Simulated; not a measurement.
# AlAs: how the gap follows the volume

AlAs (space group F4̄3m, No. 216); a = 5.727 Å. The volume was set and the cell shape and atoms relaxed; bands by Quantum ESPRESSO with PBE. The gap is that between the band edges, searched over the whole zone.

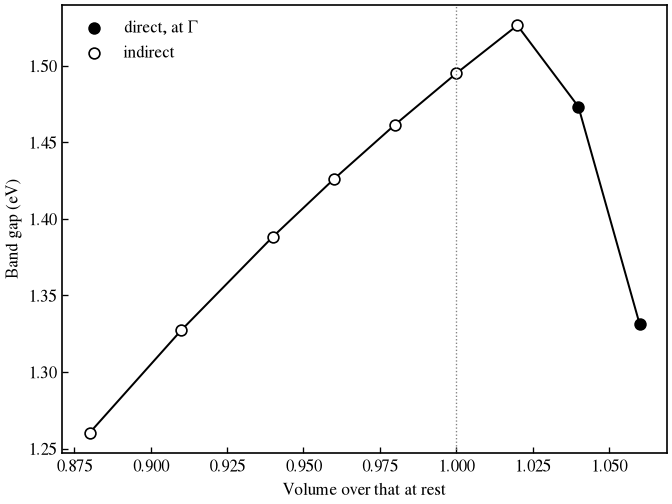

Around the cell at rest the gap widens as the crystal expands: dE_g/d(ln V) is 1.6 eV, or −24 meV/GPa. Between V/V₀ = 1.02 and 1.04 the gap changes from indirect to direct, because the valleys move at different rates. The gap itself is probably too small, as PBE gaps mostly are. The runs have no spin–orbit coupling.

Unless a measurement is named, the values are calculated.

Wall times in the study that this comes from, which may hold more runs than are used here (Quantum ESPRESSO's pw.x, PBE, AlAs, 2 atoms, cutoff 84 Ry), all on 4 MPI ranks of Arm Neoverse V2, shared host:

| run | k-mesh | dense mesh | runs | wall time |
| --- | --- | --- | --- | --- |
| SCF | 6×6×6 | – | 11 | 3.4 to 4.6 s each |
| cell relaxation | 6×6×6 | – | 1 | 18 s |
| states at fixed density | 14×14×14 | 14×14×14 | 7 | 17 to 18 s each |
| bands at fixed density | – | – | 18 | 9.1 to 42 s each |
| states at fixed density | 16×16×16 | 16×16×16 | 2 | 23 to 24 s each |

Each time is that of one step. Some steps read the files of earlier runs, which need not all be listed here.

[This study's Quantum ESPRESSO runs used version 7.5.]
